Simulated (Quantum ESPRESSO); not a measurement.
# Structure of GdCo₅

GdCo₅ (space group P6/mmm, No. 191), a = 4.818 Å and c = 3.863 Å. The picture shows the structure after relaxing cell and atoms with PBEsol with D3(BJ) dispersion in Quantum ESPRESSO.

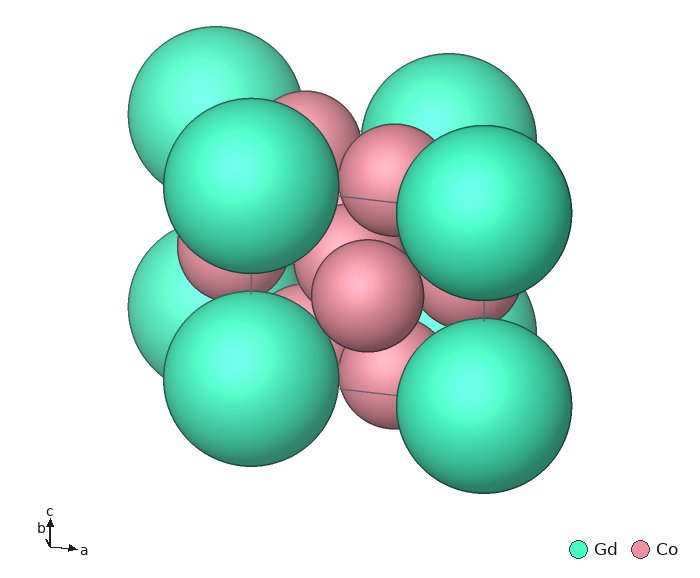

Balls are drawn so that nearest neighbours touch.

Each Gd has six Co neighbours, 2.78 Å away. Of the 5 Co atoms in the cell, 3 have eight Co and four Gd neighbours, eight at 2.38–2.41 Å and four at 3.09 Å, at the corners of a distorted icosahedron. The other 2 have six Co and three Gd neighbours, six at 2.38 Å and three at 2.78 Å.

The conventional cell holds 1 formula unit in 77.7 Å³, which makes a density of 9.66 g/cm³.

Cost of the run (Quantum ESPRESSO's pw.x, cell relaxation, PBEsol+D3(BJ), spin-polarised, GdCo5, 6 atoms, k-mesh 6×6×6, cutoff 1306.1 eV): 8.6 min of wall time on 8 MPI ranks of Arm Neoverse V2, shared host.

[This study's Quantum ESPRESSO runs used version 7.5.]
